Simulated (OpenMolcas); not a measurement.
## As2: geometry relaxation (part 1 of 4)

- system: As2, SMILES [As]#[As]
- method: B3LYP/6-31G*, RKS (OpenMolcas 26.06)

The geometry comes from this level: PBE0-D4/def2-TZVP.

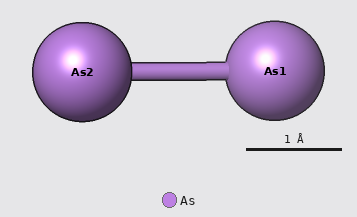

*The input geometry (ball-and-stick view, seen at a tilt; atoms are numbered from 1 in the order of the input).*

### Input file
```
&GATEWAY
  BasLib = $CurrDir
  Coord = input.xyz
  Basis = 6-31Gs
  Group = NoSym
>>> EXPORT MOLCAS_MAXITER=50
>>> Do While

&SEWARD

&SCF
  KSDFT = B3LYP
  PrOrbitals = 0

&SLAPAF
>>> EndDo
>>> COPY $Project.Opt.xyz $CurrDir/final.xyz
>>> COPY $Project.slapaf.h5 $CurrDir/final.slapaf.h5

&MCKINLEY
```

### File input.xyz
```
2

As     0.000000     0.000000     0.002480
As     0.000000     0.000000     2.091490
```

Machine: 1 thread of AMD EPYC (Zen 3), 128 GiB of memory available, shared host.

Launched with:
```bash
export MOLCAS_MEM=1860
pymolcas calc.inp > calc.log
```

### Output
```
--- Start Module: gateway ---

                                              &GATEWAY

                       available to each process: 1.9 GB of memory, 1 thread

 Basis Set     1 Label: AS.6-31GS
 Basis set is read from library:.
 basistype.tbl is not found

++    Symmetry information:
      ---------------------

                    Character Table for C1

                             E
                    a        1  x, y, xy, Rz, z, xz, Ry, yz, Rx, I
--

++    Basis set information:
      ----------------------

      Basis set label: AS.6-31GS.........

      Electronic valence basis set:
      ------------------
      Associated Effective Charge  33.000000 au
      Associated Actual Charge     33.000000 au
      Nuclear Model: Point charge

      Shell  nPrim  nBasis  Cartesian Spherical Contaminant
         s      22       5        X
         p      16       4        X
         d       5       3        X
--

++    Molecular structure info:
      -------------------------

                    ************************************************
                    **** Cartesian Coordinates / bohr, angstrom ****
                    ************************************************

     Center  Label                x              y              z                     x              y              z
        1      AS1              0.000000       0.000000       0.004687              0.000000       0.000000       0.002480
        2      AS2              0.000000       0.000000       3.952343              0.000000       0.000000       2.091490
--

            Nuclear Potential Energy            275.85984858 au

--- Stop Module: gateway /rc=_RC_ALL_IS_WELL_ ---

>>> EXPORT MOLCAS_MAXITER = 50

--- Start Module: seward ---

                                              &SEWARD

                       available to each process: 1.9 GB of memory, 1 thread

               SEWARD will generate:
                  Multipole Moment integrals up to order  2
                  Kinetic Energy integrals
                  Nuclear Attraction integrals (point charge)
                  One-Electron Hamiltonian integrals
                  Velocity integrals
                  Orbital angular momentum around (  0.0000   0.0000   1.9785 )
                  Velocity quadrupole around (  0.0000   0.0000   1.9785 )
                  Two-Electron Repulsion integrals

                   Integrals are discarded if absolute value <: 1.00E-14
                   Integral cutoff threshold is set to       <: 1.00E-16

            Nuclear Potential Energy            275.85984858 au

      Basis set specifications :
      Symmetry species         a
      Basis functions           70

--- Stop Module: seward /rc=_RC_ALL_IS_WELL_ ---
--- Module seward spent 2 seconds ---

--- Start Module: scf ---

                                                &SCF

                       available to each process: 1.9 GB of memory, 1 thread

 ###############################################################################
 ###     Minimized-density-differences option turned off!                    ###
 ###############################################################################
++    Input section:
      --------------

      Header of the integral files:

      Cartesian coordinates in angstrom:
      -----------------------------------------------------
      No.  Label        X            Y            Z
      -----------------------------------------------------
       1   AS1        0.00000000   0.00000000   0.00248000
       2   AS2        0.00000000   0.00000000   2.09149000
      -----------------------------------------------------
      Nuclear repulsion energy =  275.85984858
--

++    Orbital specifications:
      -----------------------

      Symmetry species               1
                                     a
      Frozen orbitals                0
      Occupied orbitals             33
      Secondary orbitals            37
      Deleted orbitals               0
      Total number of orbitals      70
      Number of basis functions     70
--

      Molecular charge                           0.000

      Numerical integration parameters
      --------------------------------
      Radial quadrature type:                         MHL
      Size of radial grid:                            75
      Lebedev angular grid:                           29
      Angular grid pruned with the crowding factor:  3.00E+00
                                 and fading factor:  6.00E+00
      Screening threshold for integral computation:   1.00E-11
      Radial quadrature accuracy:                     1.00E-25
      Maximum batch size:                             128
      AO values are stored on disk
      The same grid will be used for all iterations.

      DFT functional specifications
      -----------------------------
      Using Libxc version: 6.2.2
      Please cite the following reference:
      S. Lehtola, C. Steigemann, M. J.T. Oliveira, and M. A.L. Marques.,  SoftwareX 7, 1–5 (2018) doi:10.1016/j.softx.2017.11.002

      * B3LYP

++    Optimization specifications:
      ----------------------------

      SCF Algorithm: Conventional
      D(i)-D(i-1) density differences are used
      Number of density matrices in core                 5
      Maximum number of NDDO SCF iterations            400
      Maximum number of HF SCF iterations              400
      Threshold for SCF energy change             1.00E-09
      Threshold for density matrix                1.00E-04
      Threshold for Fock matrix                   1.50E-04
      Threshold for linear dependence             1.00E-09
      Threshold at which DIIS is turned on        1.50E-01
      Maximum depth in the DIIS procedure                5
      Maximum depth in the BFGS Hessian update          30
      Threshold at which QNR/C2DIIS is turned on  7.50E-02
      Threshold for Norm(delta) (QNR/C2DIIS)      1.00E-03
      All orbitals punched on: SCFORB
--

      Input vectors read from INPORB
      Orbital file label: *Guess orbitals

++ Convergence information
                                   B3LYP      iterations: Energy and convergence statistics

Iter     Tot. B3LYP      One-elec.       Two-elec.     Energy      Max Dij or  Max Fij      DNorm      TNorm      AccCon     Time
         Energy          Energy          Energy        Change      Delta Norm                                                in Sec.

 The total and one-electron energies are shifted by a value of      4000. a.u.

   1  -470.871001169 -2910.728448566  2163.997598816   0.00E+00    3.94E-01*   1.83E+00*    1.43E+01   8.29E+02   None         0.
   2  -471.248203808 -2911.764091023  2164.656038635  -3.77E-01*   1.56E-01*   4.72E-02*    4.28E+00   8.30E+02   EDIIS        0.
   3  -471.261418188 -2909.958092158  2162.836825390  -1.32E-02*   3.16E-02*   2.50E-02*    9.03E-01   8.29E+02   EDIIS        0.
   4  -471.277450039 -2911.533029194  2164.395730575  -1.60E-02*   6.22E-03*   4.28E-03*    1.80E-01   8.29E+02   c2DIIS       0.
   5  -471.277969055 -2910.745904575  2163.608086940  -5.19E-04*   6.37E-03*   1.79E-03*    4.01E-02   8.29E+02   QNRc2DIIS    0.
   6  -471.277968935 -2911.351238316  2164.213420801   1.20E-07*   2.97E-03*   2.09E-03*    3.06E-02   8.29E+02   QNRc2DIIS    0.
   7  -471.278002499 -2911.038527171  2163.900676092  -3.36E-05*   1.30E-04    1.04E-04     1.41E-02   8.29E+02   QNRc2DIIS    0.
   8  -471.278002560 -2911.043437403  2163.905586262  -6.17E-08*   1.04E-05    4.14E-06     6.28E-04   8.29E+02   QNRc2DIIS    0.
   9  -471.278002560 -2911.043081853  2163.905230713  -1.71E-10    1.47E-06    5.07E-07     6.82E-05   8.29E+02   QNRc2DIIS    0.

       Convergence after   9 Iterations
--

 *****************************************************************************************************************************
 *                                             SCF/KS-DFT Program, Final results                                             *
 *                                                       Final Results                                                       *
 *****************************************************************************************************************************

::    Total KS-DFT energy                           -4471.2780025604
      One-electron energy                           -6911.0430818532
      Two-electron energy                            2163.9052307126
      Nuclear repulsion energy                        275.8598485801
      Kinetic energy (interpolated)                  4459.6347399707
      Virial theorem                                    1.0026108108
      Total spin, S(S+1)                                0.0000000000
      Total spin, S                                     0.0000000000
      Max non-diagonal density matrix element           0.0000013553
      Max non-diagonal Fock matrix element              0.0000001313

      No orbitals printed

++    Molecular charges:
      ------------------

      Mulliken charges per centre
      ---------------------------

                AS1     AS2
      Total   33.0000 33.0000

      N-E     -0.0000  0.0000

      Total electronic charge=   66.000000

      Total            charge=   -0.000000
--

++    Molecular properties:
      ---------------------

      Charge (e):
                      =   -0.0000
      Dipole Moment (debye):
      Origin of the operator (angstrom)=    0.0000    0.0000    1.0470
                   X=  1.2879E-14               Y=  1.1234E-14               Z=  7.9063E-09           Total=  7.9063E-09
      Quadrupole Moment (debye*angstrom):
      Origin of the operator (angstrom)=    0.0000    0.0000    1.0470
                  XX= -3.5380E+01              XY=  5.5783E-16              XZ=  3.8607E-14              YY= -3.5380E+01
                  YZ=  4.5571E-14              ZZ= -3.4717E+01
      In traceless form (debye*angstrom)
                  XX= -3.3117E-01              XY=  8.3674E-16              XZ=  5.7910E-14              YY= -3.3117E-01
                  YZ=  6.8357E-14              ZZ=  6.6234E-01
--

--- Stop Module: scf /rc=_RC_ALL_IS_WELL_ ---
--- Module scf spent 2 seconds ---

--- Start Module: slapaf ---

                                              &SLAPAF

                       available to each process: 1.9 GB of memory, 1 thread

--- Stop Module: slapaf /rc=_RC_INVOKED_OTHER_MODULE_ ---

--- Start Module: alaska ---

                                              &ALASKA

                       available to each process: 1.9 GB of memory, 1 thread

                     Threshold for contributions to the gradient: 1.000E-07

                    ********************************************
                    * Symmetry Adapted Cartesian Displacements *
                    ********************************************

           Irreducible representation : a
           Basis function(s) of irrep: x, y, xy, Rz, z, xz, Ry, yz, Rx, I

 Basis Label        Type   Center Phase
   1   AS1          x         1     1
   2   AS1          y         1     1
   3   AS1          z         1     1
   4   AS2          x         2     1
   5   AS2          y         2     1
   6   AS2          z         2     1

                     No automatic utilization of translational and rotational invariance of the energy is employed.

 Rotational correction to the DFT gradient is turned off due to close-to-degeneracy problems!

 DFT contribution computed for a moving grid.

 Conventional ERI gradients!

 **************************************************
 *              Molecular gradients               *
 **************************************************

  Irreducible representation: a
 ------------------------------------------------------------------------------------------
                              X                       Y                       Z
 ------------------------------------------------------------------------------------------
  AS1               1.46527276378903E-15    1.29945390204282E-15    1.68442756565526E-02
  AS2              -1.46787484900298E-15   -1.30547810624280E-15   -1.68442756565526E-02
 ------------------------------------------------------------------------------------------

--- Stop Module: alaska /rc=_RC_ALL_IS_WELL_ ---
--- Module alaska spent 6 seconds ---

--- Start Module: slapaf ---

                                              &SLAPAF

                       available to each process: 1.9 GB of memory, 1 thread

++       Slapaf input parameters:
         ------------------------

 Maximum number of iterations:                50
 Convergence test a la Schlegel.
 Convergence criterion on gradient/para.<=: 3.0E-04
 Convergence criterion on step/parameter<=: 3.0E-04
 Convergence criterion on energy change <=: 0.0E+00
 Parameters for step-restricted optimization
 Maximum step length (initial seed):       3.00E-01

 -RFO activated with parameters:
   Maximum number of data points used in RFO:      5
 Line search is performed

 -Optimization for minimum.
  Optimization method: RS-RFO.

 -Initial Hessian guessed by Hessian Model Function (HMF).
  HMF augmented with weak interactions.

 -Hessian update method: Broyden-Fletcher-Goldfarb-Shanno
  Maximum number of points in Hessian update:  5

 -Relaxation will be done on non-redundant internal coordinates, based on
  force constant weighted redundant internal coordinates.

--

 ******************************************
 * Statistics of the internal coordinates *
 ******************************************
 Translations and Rotations:         0
 Bonds                     :         1
 Angles                    :         0
 Torsions                  :         0
 Out-of-plane angles       :         0

**********************************************************************************************************************
*                                    Energy Statistics for Geometry Optimization                                     *
**********************************************************************************************************************
                       Energy     Grad      Grad              Step                 Estimated   Geom       Hessian
Iter      Energy       Change     Norm      Max    Element    Max     Element     Final Energy Update Update   Index
  1  -4471.27800256  0.00000000 0.023821  0.016844 nrc001   0.014901  nrc001    -4471.27812806 RS-RFO  None      0

       +----------------------------------+----------------------------------+
       +    Cartesian Displacements       +    Gradient in internals         +
       +  Value      Threshold Converged? +  Value      Threshold Converged? +
 +-----+----------------------------------+----------------------------------+
 + RMS + 7.4505E-03  1.2000E-03     No    + 2.3821E-02  3.0000E-04     No    +
 +-----+----------------------------------+----------------------------------+
 + Max + 7.4505E-03  1.8000E-03     No    + 1.6844E-02  4.5000E-04     No    +
 +-----+----------------------------------+----------------------------------+

 Convergence not reached yet!
```

Time and hardware: the OpenMolcas run behind this (2 atoms in its input) took 89 s of wall time on one thread of AMD EPYC 7R43 (Zen 3). The machine was shared with other jobs.
